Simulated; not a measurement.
# ReCCl4: what a guessed cell relaxes into

Where does this trial cell of ReCCl4 go when cell and atoms are let free?

Program: an electronic-structure code. Level of theory: DFT PBE, scalar-relativistic, plane waves, PAW. These are calculated values, not measurements.

## Step 1: The system as given

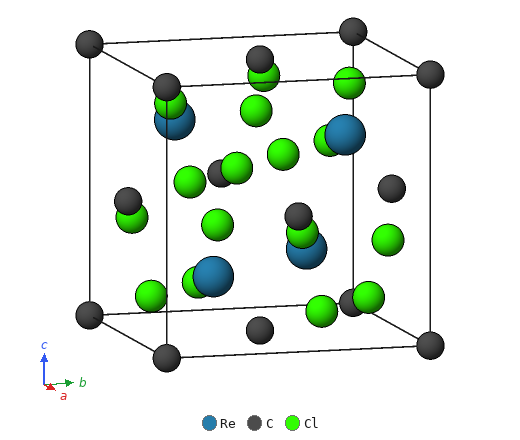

Start, viewed slightly off an axis; rhenium blue, carbon dark grey, chlorine green. Atoms on the faces are drawn again on the opposite ones. The cell drawn here is the conventional one.

Structure file:

```xyz
6
Lattice="0.0000 4.0521 4.0521 4.0521 0.0000 4.0521 4.0521 4.0521 0.0000" Properties=species:S:1:pos:R:3 pbc="T T T"
Re    2.0260    2.0260    2.0260
C     0.0000    0.0000    0.0000
Cl    3.0436    5.0606    3.0436
Cl    3.0436    3.0436    5.0606
Cl    5.0606    5.0606    5.0606
Cl    5.0606    3.0436    3.0436
```

The cell is invented: species swapped into a database cell of CeInPt4 (F-43m, No. 216), with C on the Ce sites, Re on the In sites and Cl on the Pt sites. The dimensions are guesses.

## Step 2: A first look at the guess

input.yaml

```yaml
crystal:
  lattice:
    - [0.0, 4.05208211, 4.05208211]
    - [4.05208211, 0.0, 4.05208211]
    - [4.05208211, 4.05208211, 0.0]
  atoms:
    - { symbol: Re, position: [0.25, 0.25, 0.25], spin: 1.0 }
    - { symbol: C, position: [0.0, 0.0, 0.0] }
    - { symbol: Cl, position: [0.62443975, 0.12668075, 0.62443975] }
    - { symbol: Cl, position: [0.62443975, 0.62443975, 0.12668075] }
    - { symbol: Cl, position: [0.62443975, 0.62443975, 0.62443975] }
    - { symbol: Cl, position: [0.12668075, 0.62443975, 0.62443975] }
basis:
  ecutwfc: 420
kpoints:
  mp_grid: { grid: [4, 4, 4] }
hamiltonian:
  xc: pbe
scf:
  occupations: { method: gaussian, width: 0.1 }
  lower_state_search: "off"
output:
  forces: true
  stress: true
  eigenvalues: true
  populations: true
magnetization:
  spin_polarized: true
```

Started as:

```bash
$ dft run input.yaml --threads 1 --pin off --max-ram 2560MiB --backend cpu --events-out ev --progress --plain --runs-dir out
```

The log of the run:

```text
Warning: RAYON_NUM_THREADS=1 ignored (pool sized by the plan → 1); use --threads N
Engine: dft, x86_64-unknown-linux-gnu
Pseudopotentials: kind: paw
Pseudopotential: Re, paw, valence charge 15, recommended cutoff 420 eV (normal), Re.paw
Pseudopotential: C, paw, valence charge 4, recommended cutoff 420 eV (normal), C.paw
Pseudopotential: Cl, paw, valence charge 7, recommended cutoff 420 eV (normal), Cl.paw
Functional definition: PBE
  parameter kappa = 0.804
  parameter beta = 0.06672455060314922
  exchange = pbe_x(kappa = kappa, mu = beta*pi^2/3)
  correlation = pbe_c(beta = beta)
Crystal: 6 atoms, lattice volume = 133.065 Å³
Basis set: ecut = 420 eV, 2637 PW (Γ), exchange–correlation on 80×80×80 points (8 copies of the dense FFT grid, shifted against one another)
Bands: 30, of which v1, the nominal top of the filled ones, is band 24 counted from 1 (23 counted from 0)
Symmetry: 24 space group operations
Space group: F-43m (ITA 216), of the structure as read, at distance tolerance 5.1e-5 Å
Magnetic group: BNS 216.74 (UNI 1576), of the structure as read, at distance tolerance 5.1e-5 Å
k-points: 8 of 64 (time reversal used)
Non-local potential: Re, projectors of the file, l = 0: 3, l = 1: 2, l = 2: 2, l = 3: 1
Non-local potential: C, projectors of the file, l = 0: 2, l = 1: 2, l = 2: 1
Non-local potential: Cl, projectors of the file, l = 0: 2, l = 1: 2, l = 2: 2
PAW form: soft (Blöchl's): semilocal exchange-correlation on the pseudo side does not see the compensation charge
PAW one-centre angular grid: Re, 590 points (default); XC on 64 Gauss nodes
PAW one-centre angular grid: C, 110 points (default); XC on 64 Gauss nodes
PAW one-centre angular grid: Cl, 110 points (default); XC on 64 Gauss nodes
Starting moments: Σ|m| = 1 μB on 1 of 6 sites
Initial wavefunctions: pseudopotential atomic-orbital guess
Functional: x = pbe(κ = 0.804, μ = 0.2195149727645171), c = pbe(β = 0.06672455060314922)
SCF iter   1: F=—  HF=-15427.378647 eV  |F-HF|=—  |Δ(HF+E_count)|=         —  Δρ=9.82e-2 (↑7.39e-2 ↓9.82e-2)  dr2=1.10e2  dr2_m=3.13e-1  M=0.348 μB ∫|m|=0.405 μB  β_m=0.30  ethr=3.10e-3  ⟨swp⟩=5.8  Hψ=1778  notcnv=0
preconditioner: auto → Kerker (q_TF=auto, 2.294 Å⁻¹)  [metal: Δε(μ)=0.029 eV  Ē_g=5.885 eV  σ=0.100 eV  W_gap=0.16  n_scr=26 (ndim 8)  ℏωp=20.1 eV  f_vac=0.000  D(μ)=8.27/eV (n_scr^D=64)]
spin=Collinear: Kerker preconditioning applied to the charge; magnetization (m = ρ↑ − ρ↓) channel mixes plain (no charge-response kernel on spin).
SCF iter   2: F=—  HF=-15426.239599 eV  |F-HF|=—  |Δ(HF+E_count)|=    1.14e0  Δρ=9.44e-2 (↑9.44e-2 ↓7.77e-2)  dr2=1.14e2  dr2_m=1.90e-1  M=0.147 μB ∫|m|=0.189 μB  β_m=0.30  ethr=3.10e-3  ⟨swp⟩=3.1  Hψ=1147  notcnv=0  defer=15
SCF iter   3: F=—  HF=-15420.667571 eV  |F-HF|=—  |Δ(HF+E_count)|=    5.57e0  Δρ=2.40e-2 (↑2.40e-2 ↓2.03e-2)  dr2=4.20e0  dr2_m=1.41e-1  M=1.416 μB ∫|m|=1.479 μB  β_m=1.00  ethr=3.10e-3  ⟨swp⟩=2.6  Hψ=961  notcnv=0  defer=16
SCF iter   4: F=—  HF=-15420.766299 eV  |F-HF|=—  |Δ(HF+E_count)|=   9.87e-2  Δρ=2.64e-2 (↑2.64e-2 ↓1.97e-2)  dr2=1.48e0  dr2_m=5.04e-1  M=2.547 μB ∫|m|=3.085 μB  β_m=1.00  ethr=3.10e-3  ⟨swp⟩=2.1  Hψ=599  notcnv=0  defer=15
SCF iter   5: F=—  HF=-15421.455325 eV  |F-HF|=—  |Δ(HF+E_count)|=   6.89e-1  Δρ=3.02e-2 (↑1.50e-2 ↓3.02e-2)  dr2=1.50e0  dr2_m=5.45e-1  M=3.046 μB ∫|m|=4.903 μB  β_m=1.00  ethr=3.10e-3  ⟨swp⟩=2.1  Hψ=685  notcnv=0  defer=7
SCF iter   6: F=—  HF=-15422.118381 eV  |F-HF|=—  |Δ(HF+E_count)|=   6.63e-1  Δρ=2.88e-2 (↑8.46e-3 ↓2.88e-2)  dr2=1.63e0  dr2_m=3.91e-1  M=2.788 μB ∫|m|=6.201 μB  β_m=1.00  ethr=3.10e-3  ⟨swp⟩=2.0  Hψ=618  notcnv=0  defer=12
SCF iter   7: F=—  HF=-15422.430629 eV  |F-HF|=—  |Δ(HF+E_count)|=   3.12e-1  Δρ=2.44e-2 (↑3.63e-3 ↓2.44e-2)  dr2=2.01e0  dr2_m=1.74e-1  M=2.516 μB ∫|m|=6.804 μB  β_m=0.30  ethr=3.10e-3  ⟨swp⟩=1.7  Hψ=562  notcnv=0  defer=12
Mixer restart at iter 7: flushing history
spin-set hold released at iteration 7 (site moments contracting): the magnetisation degrees of freedom join the quasi-Newton model from the next iteration; the mixer history was flushed
SCF iter   8: F=—  HF=-15422.364411 eV  |F-HF|=—  |Δ(HF+E_count)|=   6.62e-2  Δρ=8.79e-3 (↑3.70e-3 ↓8.79e-3)  dr2=2.86e-1  dr2_m=2.42e-2  M=3.017 μB ∫|m|=6.257 μB  β_m=0.28  ethr=3.10e-3  ⟨swp⟩=1.8  Hψ=608  notcnv=0  defer=12
SCF iter   9: F=—  HF=-15422.375537 eV  |F-HF|=—  |Δ(HF+E_count)|=   1.11e-2  Δρ=4.34e-3 (↑2.76e-3 ↓4.34e-3)  dr2=6.16e-2  dr2_m=9.28e-3  M=2.851 μB ∫|m|=6.449 μB  β_m=0.47  ethr=6.09e-4  ⟨swp⟩=1.1  Hψ=566  notcnv=0  defer=9
SCF iter  10: F=—  HF=-15422.408682 eV  |F-HF|=—  |Δ(HF+E_count)|=   3.31e-2  Δρ=3.75e-3 (↑9.00e-4 ↓3.75e-3)  dr2=5.38e-2  dr2_m=4.05e-3  M=2.924 μB ∫|m|=6.426 μB  β_m=0.44  ethr=1.31e-4  ⟨swp⟩=1.5  Hψ=638  notcnv=0  defer=9
SCF iter  11: F=—  HF=-15422.412288 eV  |F-HF|=—  |Δ(HF+E_count)|=   3.61e-3  Δρ=2.85e-3 (↑4.03e-4 ↓2.85e-3)  dr2=2.79e-2  dr2_m=2.57e-3  M=2.920 μB ∫|m|=6.473 μB  β_m=0.72  ethr=1.14e-4  ⟨swp⟩=1.0  Hψ=480  notcnv=0  defer=9
SCF iter  12: F=—  HF=-15422.412481 eV  |F-HF|=—  |Δ(HF+E_count)|=   1.93e-4  Δρ=3.87e-4 (↑2.41e-4 ↓3.87e-4)  dr2=6.53e-4  dr2_m=5.15e-5  M=2.899 μB ∫|m|=6.539 μB  β_m=0.81  ethr=5.93e-5  ⟨swp⟩=1.2  Hψ=475  notcnv=0  defer=9
SCF iter  13: F=—  HF=-15422.412514 eV  |F-HF|=—  |Δ(HF+E_count)|=   3.33e-5  Δρ=3.03e-4 (↑7.39e-5 ↓3.03e-4)  dr2=3.17e-4  dr2_m=2.75e-5  M=2.900 μB ∫|m|=6.543 μB  β_m=0.91  ethr=1.39e-6  ⟨swp⟩=1.8  Hψ=649  notcnv=0  defer=9
SCF iter  14: F=—  HF=-15422.412513 eV  |F-HF|=—  |Δ(HF+E_count)|=   1.74e-6  Δρ=1.85e-5 (↑1.85e-5 ↓1.33e-5)  dr2=8.14e-7  dr2_m=1.92e-7  M=2.902 μB ∫|m|=6.542 μB  β_m=0.95  ethr=6.73e-7  ⟨swp⟩=1.0  Hψ=471  notcnv=0  defer=9
SCF iter  15: F=—  HF=-15422.412501 eV  |F-HF|=—  |Δ(HF+E_count)|=   1.17e-5  Δρ=6.91e-6 (↑5.79e-6 ↓6.91e-6)  dr2=2.43e-7  dr2_m=2.28e-8  M=2.902 μB ∫|m|=6.543 μB  β_m=0.98  ethr=1.73e-9  ⟨swp⟩=2.1  Hψ=801  notcnv=0  defer=9
SCF iter  16: F=-15422.412501 eV  HF=-15422.412501 eV  |F-HF|=8.52e-9  |Δ(HF+E_count)|=   5.91e-8  Δρ=2.10e-6 (↑1.16e-6 ↓2.10e-6)  dr2=1.29e-8  dr2_m=1.85e-9  M=2.902 μB ∫|m|=6.543 μB  ethr=2.13e-10  ⟨swp⟩=6.2  Hψ=1500  notcnv=0
SCF 1 converged in 16 iterations: F = -15422.412501 eV  dr2 = 1.29e-8
SCF converged after 16 iterations
Magnetization: 2.9020 μB (24.9510 up, 22.0490 down)
Absolute magnetization: 6.5420 μB (∫|ρ↑−ρ↓|, with the PAW one-centre terms)
Spin contamination: 1.9666 ħ² per cell (⟨S²⟩ above its minimum at these occupations)
Per-site moments (μB) at R_I (Å): [(4.309108043433216, 1.3853601933228228), (-1.5666537577553226, 1.3864895901163512), (-0.031096837208141815, 1.1766202247952902), (-0.031096837208142013, 1.1766202247952902), (-0.03109683720814142, 1.1766202247952902), (-0.03109683720814155, 1.1766202247952902)]
Free energy (F): -15422.412501 eV
Harris-Foulkes:  -15422.412501 eV  (|F-HF|=8.52e-9)
Internal energy: -15422.376022 eV  (E = F + TS)
E sigma→0 (E₀):  -15422.394261 eV
Entropy (-TS):   -0.036480 eV (-6.080 meV/atom)
Fermi energy:    4.991647 eV
--- Per-component energies (eV) ---
  E_band       = -374.318632
  E_kinetic    = 1242.304973
  E_local      = -2448.822769  (includes V_loc(G=0)·N_el)
  E_nonlocal   = 201.914275
  E_hartree    = 797.839092
  E_xc         = -864.573695
  E_vxc        = -830.866856  (∫ρ·V_xc dr)
  E_paw        = -11393.745916  (= ΣΔE_a)
  E_vpaw       = -134.526661  (= ΣTr[D̂ρ^β])
  E_aug_tail   = 0.000296  (compensation charges beyond the density's cutoff)
  E_ewald      = -2957.292278
  E_smearing   = -0.036480  (= −TS)
  E_closure    = -0.000000  (closes the sum)
  Σ components = -15422.412501   (vs F -15422.412501, Δ=0.00e0)
--- Forces (eV/Å), atoms counted from 1 ---
  atom   1  Re    -0.00000000     0.00000000     0.00000000
  atom   2  C     -0.00000000     0.00000000     0.00000000
  atom   3  Cl     0.00977089    -0.00977089     0.00977089
  atom   4  Cl     0.00977089     0.00977089    -0.00977089
  atom   5  Cl    -0.00977089    -0.00977089    -0.00977089
  atom   6  Cl    -0.00977089     0.00977089     0.00977089
  max |Σ_I F_I| component: 6.07e-17 eV/Å
--- Stress (GPa, compression-positive) ---
       -0.932550       0.000000       0.000000
        0.000000      -0.932550      -0.000000
        0.000000      -0.000000      -0.932550
  P = ⅓ Tr σ = -0.9325 GPa (-9.325 kbar)
--- Band table (eV; the first three rows and the last of 16) ---
  k-point 0 ↑: bands = ["-75.9097", "-38.0601", "-38.0601", "-38.0601", "-10.9339", "-8.8680", "-8.8680", "-8.8680", "-1.5526", "-1.0558", "0.4451", "0.4451", "0.4451", "1.1529", "1.1529", "3.5838", "3.5838", "3.5838", "4.1429", "4.1429", "4.2440", "4.5717", "4.5717", "4.5717", "5.3597", "5.3597", "5.3597", "6.6784", "6.6784", "6.6784"]
  k-point 1 ↑: bands = ["-75.9097", "-38.0601", "-38.0601", "-38.0601", "-10.7591", "-9.1708", "-8.8795", "-8.8795", "-1.6378", "-0.6308", "0.6597", "0.6597", "0.7582", "1.3700", "1.3700", "3.2247", "3.2247", "3.3367", "3.9419", "3.9848", "3.9848", "4.2522", "4.2522", "4.5802", "4.7966", "5.3051", "5.3051", "6.9752", "6.9752", "7.3850"]
  k-point 2 ↑: bands = ["-75.9097", "-38.0602", "-38.0601", "-38.0601", "-10.4962", "-9.5529", "-8.8909", "-8.8909", "-1.7107", "-0.2427", "0.8584", "0.8584", "1.4653", "1.9431", "1.9431", "2.5106", "2.5106", "2.5792", "3.4952", "3.7223", "3.7223", "4.0496", "4.0496", "4.5888", "4.9542", "5.3183", "5.3183", "7.1750", "7.2256", "7.2256"]
  k-point 7 ↓: bands = ["-73.9748", "-35.5020", "-35.5019", "-35.5019", "-10.1272", "-10.0299", "-8.9566", "-8.9555", "-3.9133", "0.7107", "0.7236", "0.7668", "1.6616", "2.2480", "2.2896", "2.3063", "2.3868", "3.6204", "3.7664", "4.5018", "4.5757", "4.6242", "5.0638", "5.1313", "6.6039", "6.6414", "6.6977", "6.8320", "6.8473", "7.6403"]
--- Löwdin populations: 6 sites ---
  site symbol       q [e]    m [muB]
     0     Re     13.9875     4.7507
     1      C      4.2042    -1.7661
     2     Cl      7.1566    -0.0269
     3     Cl      7.1566    -0.0269
     4     Cl      7.1566    -0.0269
     5     Cl      7.1566    -0.0269
  spilling = 0.003868 (of n_electrons = 47.000000)
```

Wall time 7.2 s (1 thread of Intel Xeon at 2.80GHz (Skylake/Cascade Lake), shared host); peak memory 0.47 GiB.

Site by site:

```csv
atom,moment in the atom's sphere (μB),Löwdin electrons
Re1,4.31,13.99
C2,-1.57,4.20
Cl3,-0.03,7.16
Cl4,-0.03,7.16
Cl5,-0.03,7.16
Cl6,-0.03,7.16
```

The Löwdin counts miss 0.18 of the 47 electrons, which the atomic orbitals do not span, so they are no charges.

Read-out: pressure -0.9 GPa, largest force 0.02 eV/Å, gap on this mesh none (metal). The relaxation goes to the converged mesh at once.

(Continued in part 2 of 2.)
